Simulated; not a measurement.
Single-point calculation of Zr₄Cd

- system: Zr₄Cd (slab, 5 atoms in the cell)
- method: DFT PBE, scalar-relativistic, plane waves, PAW, no spin polarisation

The structure derives from a Materials Project entry. It belongs to a series of runs on one base structure; here: clean surface. Figures and captions count atoms from 1; the log counts them from 0 in places.

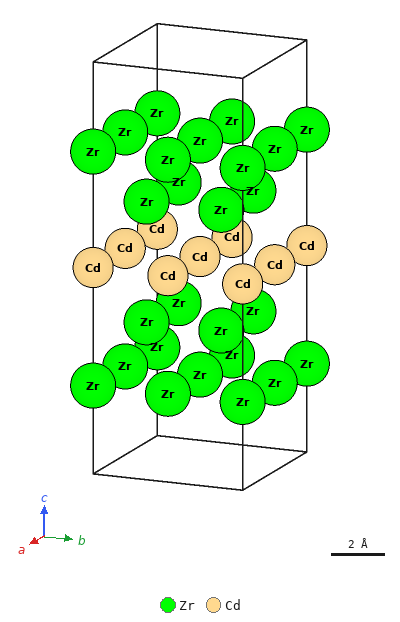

*The structure (spheres-only view of the 2 × 2 repeat of the cell, with the vacuum cut short, seen slightly off an axis). An atom can appear more than once, as a periodic image.*

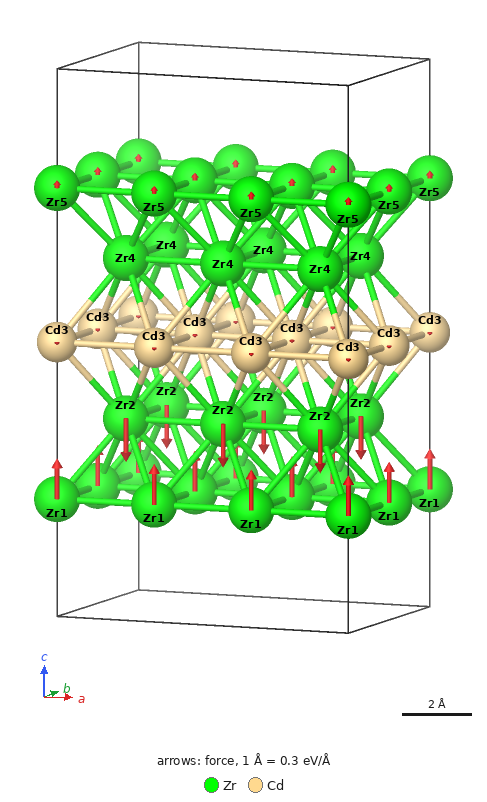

*Forces on the atoms as red arrows (ball-and-stick view of the 3 × 2 repeat of the cell, with the vacuum cut short, seen slightly off an axis; atoms are numbered from 1 in the order of the input); the smallest are left out.*

The largest act on Zr2 (0.39 eV/Å); Zr1 (0.36 eV/Å). The geometry is not a stationary point of this energy.

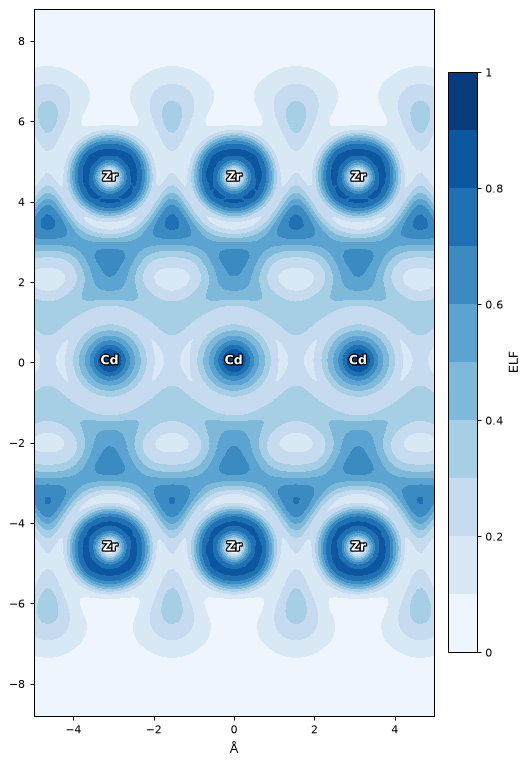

*ELF on the (100) plane of the calculation cell, a cut from vacuum to vacuum.*

Zr–Zr (3.09 Å): the ELF is about 0.25 at the midpoint (no localised pair between them). Cd–Cd (3.09 Å): the ELF is about 0.20 at the midpoint; no shared electron pair. The strong features right at Zr and Cd lie inside the PAW spheres (semicore, d or f shells) and say nothing about bonding. Core electrons are frozen (PAW), so the fields are smoothed inside the atomic spheres.

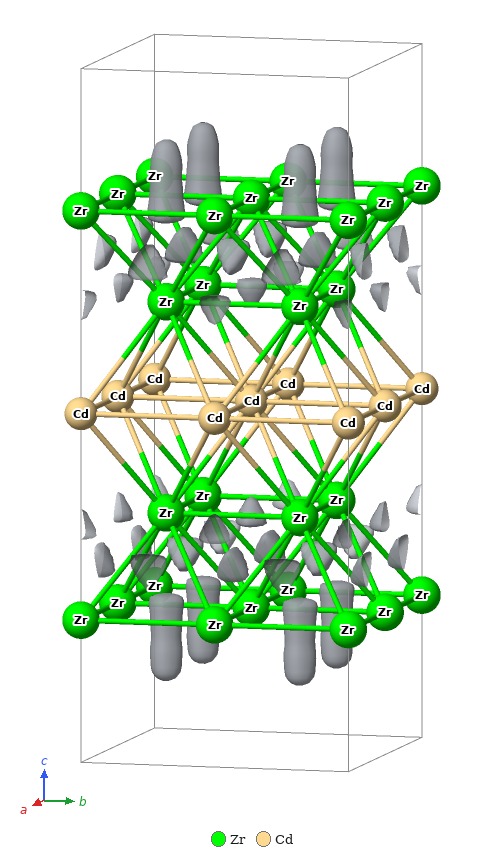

*Isosurface of the electron localisation function at 0.6 (grey), seen slightly off an axis. Core shells and regions of very low density are left out. Sticks mark near contacts.*

Profiles from the grid: Zr–Zr (3.09 Å): the ELF is about 0.25 at the midpoint; no localised pair between them. Cd–Cd (3.09 Å): the ELF is about 0.20 at the midpoint (no localised pair between them).

The input that produced these results follows, with the program's output.

### Input file
```yaml
crystal:
  lattice:
    - [3.09052752, 0.0, 0.0]
    - [-0.0085112, 3.0905158, 0.0]
    - [0.0, 0.0, 27.272290999]
  atoms:
    - { symbol: Zr, position: [0.0, 0.0, 0.330005279] }
    - { symbol: Zr, position: [0.5, 0.5, 0.4133297295] }
    - { symbol: Cd, position: [0.0, 0.0, 0.500321261] }
    - { symbol: Zr, position: [0.5, 0.5, 0.5874568308] }
    - { symbol: Zr, position: [0.0, 0.0, 0.6675730764] }
basis:
  ecutwfc: 420.0
  fft_grid_basis: typed
kpoints:
  mp_grid: { grid: [23, 23, 1] }
hamiltonian:
  xc: pbe
  pseudopotentials: { kind: paw }
scf:
  occupations: { method: gaussian, width: 0.1 }
output:
  forces: true
  eigenvalues: true
  band_densities:
    - { e_range: [-2.0, -1.0] }
    - { e_range: [-1.0, -0.5] }
    - { e_range: [-0.5, -0.25] }
    - { e_range: [-0.25, 0.0] }
    - { e_range: [0.0, 0.25] }
    - { e_range: [0.25, 0.5] }
    - { e_range: [0.5, 1.0] }
    - { e_range: [1.0, 1.5] }
  band_residual_tolerance: 1.0e-05
  write_potential: true
  elf: true
  write_density: true
  volumetric_format: npy
efield:
  axis: 3
  dipole_correction: true
  ramp_width: 0.04
checkpoint:
  read: start.run
  write: ck
  compress: false
  write_wavefunctions: false
  write_every: 100000
```

Command:
```bash
dft run input.yaml --threads 1 --pin off --max-ram 2211MiB --backend cpu --events-out ev --progress --plain --runs-dir out
```

### The program's output
```
Engine: dft, aarch64-unknown-linux-gnu
Pseudopotentials: kind: paw
Pseudopotential: Zr, paw, valence charge 12, recommended cutoff 420 eV (normal), Zr.paw
Pseudopotential: Cd, paw, valence charge 20, recommended cutoff 420 eV (normal), Cd.paw
Functional definition: PBE
  parameter kappa = 0.804
  parameter beta = 0.06672455060314922
  exchange = pbe_x(kappa = kappa, mu = beta*pi^2/3)
  correlation = pbe_c(beta = beta)
Crystal: 5 atoms, lattice volume = 260.486 Å³
Basis set: ecut = 420 eV, 5143 PW (Γ), exchange–correlation on 48×48×384 points (8 copies of the dense FFT grid, shifted against one another)
Bands: 41, of which v1, the nominal top of the filled ones, is band 34 counted from 1 (33 counted from 0)
Symmetry: 4 space group operations
Space group: Cmm2 (ITA 35), of the structure as read, at distance tolerance 6.4e-5 Å
k-points: 144 of 529
Non-local potential: Zr, projectors of the file, l = 0: 3, l = 1: 2, l = 2: 2, l = 3: 2
Non-local potential: Cd, projectors of the file, l = 0: 3, l = 1: 2, l = 2: 2, l = 3: 1
PAW form: soft (Blöchl's): semilocal exchange-correlation on the pseudo side does not see the compensation charge
PAW one-centre angular grid: Zr, 590 points (default); XC on 64 Gauss nodes
PAW one-centre angular grid: Cd, 590 points (default); XC on 64 Gauss nodes
Initial density: read from a saved state, or passed on in memory by an earlier SCF of this step, an earlier step, the calling program or the single point that the run made first
Stability of the state it starts from, as read at its close in the unpolarized treatment: not read negative (Ritz values of 1 − χ₀K, real part plus size of imaginary part, from 1.1 to 1.6, by its mixing steps under the symmetry group of the SCF that read it)
Initial wavefunctions: pseudopotential atomic-orbital guess
Functional: x = pbe(κ = 0.804, μ = 0.2195149727645171), c = pbe(β = 0.06672455060314922)
iter 1 solved again at ethr=2.06e-4 eV; its pass at ethr=3.10e-3 eV (dr2=1.40e-1 eV) is discarded
SCF iter   1: F=—  HF=-24988.476635 eV  |F-HF|=—  |Δ(HF+E_count)|=         —  Δρ=9.88e-4  dr2=3.58e-2  ethr=2.06e-4  p=-0.001 e·Å  D=-6.15e-4 V/Å  ΔV_dip=0.02 eV  dr2_dipole=3.28e-3  V_vac-E_F(+/−)=3.95/3.94 eV  ⟨swp⟩=2.0  Hψ=32009  notcnv=0
efield: sawtooth ramp at fractional position 0.9800 (handed on by an earlier solve), width 0.0400; the density the first Hamiltonian is built on has a dipole p = -0.001 e·Å; the dipole correction subtracts the counter field D = -6.15e-4 V/Å, which shifts the + side's vacuum level by +0.02 eV against the − side's; the planar-averaged density in the ramp window peaks in size at 4.2e-7 e/Å³
eigensolver tolerance schedule: the retry pair's looser diagonalisation over-reported the residual by 2.91 of it (diagonalisation noise at 0.26 of the residual, at the tolerance the schedule requests for it); recorded, not acted on — ethr = c·dr2/N_el stays at c = 1.0e-1
preconditioner: auto → LDOS  [metal: Δε(μ)=0.001 eV  Ē_g=5.371 eV  σ=0.100 eV  W_gap=0.01  n_scr=46 (ndim 8)  ℏωp=12.2 eV  f_vac=0.505  D(μ)=6.64/eV (n_scr^D=46)  β→1.0]
SCF iter   2: F=—  HF=-24988.474041 eV  |F-HF|=—  |Δ(HF+E_count)|=   2.59e-3  Δρ=4.40e-4  dr2=6.18e-3  ethr=5.26e-5  p=-0.001 e·Å  D=-5.27e-4 V/Å  ΔV_dip=0.01 eV  dr2_dipole=4.88e-4  V_vac-E_F(+/−)=3.95/3.94 eV  ⟨swp⟩=2.0  Hψ=7320  notcnv=0
SCF iter   3: F=—  HF=-24988.473848 eV  |F-HF|=—  |Δ(HF+E_count)|=   1.93e-4  Δρ=1.07e-4  dr2=6.13e-5  ethr=9.08e-6  p=-0.001 e·Å  D=-5.62e-4 V/Å  ΔV_dip=0.02 eV  dr2_dipole=7.32e-6  V_vac-E_F(+/−)=3.95/3.94 eV  ⟨swp⟩=1.6  Hψ=7167  notcnv=0
SCF iter   4: F=—  HF=-24988.474082 eV  |F-HF|=—  |Δ(HF+E_count)|=   2.34e-4  Δρ=3.72e-5  dr2=8.59e-6  ethr=9.02e-8  p=-0.001 e·Å  D=-5.97e-4 V/Å  ΔV_dip=0.02 eV  dr2_dipole=8.29e-7  V_vac-E_F(+/−)=3.95/3.94 eV  ⟨swp⟩=2.2  Hψ=9267  notcnv=0
SCF iter   5: F=—  HF=-24988.474083 eV  |F-HF|=—  |Δ(HF+E_count)|=   1.06e-6  Δρ=1.45e-5  dr2=2.33e-6  ethr=1.26e-8  p=-0.001 e·Å  D=-6.02e-4 V/Å  ΔV_dip=0.02 eV  dr2_dipole=1.55e-7  V_vac-E_F(+/−)=3.95/3.94 eV  ⟨swp⟩=2.0  Hψ=8721  notcnv=0
SCF iter   6: F=-24988.474083 eV  HF=-24988.474083 eV  |F-HF|=8.45e-9  |Δ(HF+E_count)|=   1.36e-7  Δρ=4.03e-6  dr2=6.73e-8  ethr=1.47e-10  p=-0.001 e·Å  D=-6.07e-4 V/Å  ΔV_dip=0.02 eV  dr2_dipole=1.02e-8  V_vac-E_F(+/−)=3.95/3.93 eV  ⟨swp⟩=16.7  Hψ=52925  notcnv=0
SCF 1 converged in 6 iterations: F = -24988.474083 eV  dr2 = 6.73e-8
  greatest PAW one-centre occupation: 1.000 electrons in one spin orbital (limit 2), on the Cd atom at site 2 (counted from 0), in its partial waves of l = 0
NSCF: frozen V_eff on 118 k-points
efield: sawtooth ramp at fractional position 0.9800 (kept from the solve that this one continues, or follows in the run), width 0.0400; the density the first Hamiltonian is built on has a dipole p = -0.001 e·Å; the dipole correction subtracts the counter field D = -6.07e-4 V/Å, which shifts the + side's vacuum level by +0.02 eV against the − side's; the planar-averaged density in the ramp window peaks in size at 4.1e-7 e/Å³
WARN: The input density's exchange-correlation potential varies sharply where the density is thin. Do not read a vacuum level from v_tot or v_xc, or from such a field of the output density. On a cell that repeats whose density bears no net charge and no dipole along the vacuum's axis use v_es (v_loc + v_h of the components); under efield.dipole_correction with no amplitude use v_es + v_field, which holds any external_charges[].barrier, or the levels of the report's work_function block, which leave it out; under a non-zero efield.amplitude the vacuum is tilted and has no level; on a cell that repeats and bears such a dipole with no correction it is tilted too, and efield.dipole_correction with no amplitude gives each side of its ramp a level where efield: is served; in a cell that repeats whose density bears a net charge (total_charge, or a fill off its count) it is curved and has none; of a slab under crystal.periodic whose density bears no net charge use v_es, which has a level on each side, short of where the two are joined; of another it falls or rises all the way out and has none; of a slab beside external_charges read slab_vacuum_level instead, which it has where they leave it neutral. The grid or the basis barely resolves most such structure, and the values can differ between equally converged runs; as a rule a tighter scf.convergence.dr2_threshold does not remove it. Where the density itself ripples (under the LDA too) a higher basis.ecutwfc lessens it. The files hold the spikes' plane waves up to the density's cutoff. Files: v_tot and the like, and their columns of v_z.tsv (output.write_potential); v_xc and the like, and their columns of v_comp_z.tsv (output.write_potential_components); where files of the output density stand in their place, no point of their own thin density is over the threshold below, and this is of outcome.potential() and, of a run that writes arrays (npy), the arrays of these names. Measured: with its Gaussian average of σ = 0.25 Å subtracted twice, the exchange-correlation potential is over 0.1 eV at 67 of the grid points where the equally averaged density (valence and model cores) is under 1e-3 e/Å³, and 0.132 eV at the most among them, at an averaged density of 2.2e-8 e/Å³. See output.write_potential in the manual, Limitations
SCF converged after 6 iterations
Free energy (F): -24988.474083 eV
Harris-Foulkes:  -24988.474083 eV  (|F-HF|=8.45e-9)
Internal energy: -24988.441066 eV  (E = F + TS)
E sigma→0 (E₀):  -24988.457575 eV
Entropy (-TS):   -0.033017 eV (-6.603 meV/atom)
Fermi energy:    4.041527 eV
Dipole field:    D = -0.000726 V/Å  (p = -0.001045 e·Å, saw-weighted, corrected)
Work function:   Φ+ = 3.9527 eV   Φ− = 3.9329 eV
Levels:          The Fermi level and band energies are counted from a zero that moves with the ramp; work functions are not
--- Per-component energies (eV) ---
  E_band       = -1459.643813
  E_kinetic    = 1832.625535
  E_local      = -78895.976508  (includes V_loc(G=0)·N_el)
  E_nonlocal   = 355.457771
  E_hartree    = 38544.951331
  E_xc         = -821.375471
  E_vxc        = -982.759085  (∫ρ·V_xc dr)
  E_paw        = -15897.723786  (= ΣΔE_a)
  E_vpaw       = -858.838226  (= ΣTr[D̂ρ^β])
  E_aug_tail   = 0.000113  (compensation charges beyond the density's cutoff)
  E_efield     = 0.000000  (sawtooth field / dipole correction)
  E_vefield    = -0.000260  (∫n·V_field dr)
  E_ewald      = 29893.599949
  E_smearing   = -0.033017  (= −TS)
  E_closure    = -0.000000  (closes the sum)
  Σ components = -24988.474083   (vs F -24988.474083, Δ=0.00e0)
--- Forces (eV/Å), atoms counted from 1 ---
  atom   1  Zr     0.00000000     0.00000000     0.36264453
  atom   2  Zr    -0.00000000    -0.00000000    -0.38845630
  atom   3  Cd    -0.00000000    -0.00000000    -0.02723955
  atom   4  Zr    -0.00000000    -0.00000000    -0.01553242
  atom   5  Zr     0.00000000     0.00000000     0.06864459
  max |Σ_I F_I| component: 6.08e-5 eV/Å
--- Band table (eV; the first three rows and the last of 144) ---
  k-point 0: bands = ["-98.5922", "-59.6300", "-59.6295", "-59.6090", "-44.7833", "-44.7699", "-44.6128", "-44.5777", "-23.0700", "-23.0513", "-22.4937", "-22.4835", "-22.4801", "-22.4751", "-22.4723", "-22.4404", "-22.2675", "-22.2673", "-22.2314", "-22.2314", "-5.1210", "-4.8259", "-4.2765", "-4.2739", "-4.0661", "-2.7797", "-0.6124", "0.2139", "0.8628", "1.6728", "2.1635", "2.3108", "3.7083", "3.7616", "3.8601", "4.1780", "4.8255", "5.9129", "5.9322", "6.0724", "6.0899"]
  k-point 1: bands = ["-98.5922", "-59.6303", "-59.6296", "-59.6090", "-44.7816", "-44.7681", "-44.6118", "-44.5768", "-23.0676", "-23.0488", "-22.5219", "-22.5139", "-22.4796", "-22.4719", "-22.4593", "-22.4223", "-22.2807", "-22.2669", "-22.2446", "-22.2311", "-5.1113", "-4.8169", "-4.2867", "-4.2742", "-4.0726", "-2.7490", "-0.5660", "0.2512", "0.9027", "1.7065", "2.1941", "2.3412", "3.7067", "3.7887", "3.8852", "4.1819", "4.8212", "5.8896", "5.9329", "6.0427", "6.0686"]
  k-point 2: bands = ["-98.5921", "-59.6314", "-59.6296", "-59.6089", "-44.7768", "-44.7629", "-44.6088", "-44.5743", "-23.0608", "-23.0417", "-22.5746", "-22.5727", "-22.4734", "-22.4663", "-22.4479", "-22.4029", "-22.3190", "-22.2825", "-22.2656", "-22.2305", "-5.0853", "-4.7888", "-4.3194", "-4.2718", "-4.0914", "-2.6571", "-0.4295", "0.3593", "1.0158", "1.8005", "2.2888", "2.4344", "3.6988", "3.8616", "3.9489", "4.2004", "4.8088", "5.7960", "5.9037", "5.9540", "6.0431"]
  k-point 143: bands = ["-98.5900", "-59.6500", "-59.6497", "-59.6056", "-44.6229", "-44.5987", "-44.4913", "-44.4653", "-23.1616", "-23.1592", "-23.1354", "-23.1328", "-22.8258", "-22.8186", "-22.7816", "-22.7719", "-22.7006", "-22.6817", "-22.5232", "-22.5056", "-5.0002", "-4.7206", "-4.7193", "-4.2654", "-3.7429", "1.4438", "1.5132", "1.6801", "1.7573", "2.3925", "2.4257", "2.8336", "2.8543", "4.3861", "4.5108", "6.0530", "6.1387", "6.3952", "6.6368", "7.0283", "7.3198"]
--- Band densities, each state counted as filled ---
  window                                       electrons  max residual (eV)  cut levels
  e_range: [-2, -1]                             6.275992             3.4e-9           0
  e_range: [-1, -0.5]                           3.198488             3.4e-9           0
  e_range: [-0.5, -0.25]                        1.262760             3.4e-9           0
  e_range: [-0.25, 0]                           1.606805             5.8e-9           0
  e_range: [0, 0.25]                            1.304348             4.4e-6           0
  e_range: [0.25, 0.5]                          1.466919             4.0e-6           0
  e_range: [0.5, 1]                             2.741021             3.9e-6           0
  e_range: [1, 1.5]                             2.449905             2.8e-6           0
```

### File band_densities.tsv
```
# window	n_electrons	max_residual_ev	n_cut_levels
# fermi_ev = 4.041527
# range_zeros_ev = 4.041527
# range_zeros_ev: from where a range's energies are measured, in spin up and in spin down where the run solves two channels
e_range_-2_-1	6.275992	3.380e-9	0
e_range_-1_-0.5	3.198488	3.447e-9	0
e_range_-0.5_-0.25	1.262760	3.439e-9	0
e_range_-0.25_0	1.606805	5.842e-9	0
e_range_0_0.25	1.304348	4.445e-6	0
e_range_0.25_0.5	1.466919	4.030e-6	0
e_range_0.5_1	2.741021	3.897e-6	0
e_range_1_1.5	2.449905	2.836e-6	0
```

### Results in brief

| quantity | value |
| --- | --- |
| outcome | converged |
| electrons treated | 68 |
| free energy | −24988.4741 eV |
| work function, top face | 3.95 eV |
| work function, bottom face | 3.93 eV |
| Fermi energy | 4.042 eV |
| gap on the k-point mesh | none (metallic) |
| work function (upper face) | 3.95 eV |
| largest force (length of the vector) | 0.388 eV/Å |
| hardware | 1 thread of Arm Neoverse N1, 98 GiB of memory available, shared host |
| wall time | 9 min |
| peak memory | 1.4 GiB |

### Notes

Notes on the run: the exchange-correlation potential is rough where the density is thin.
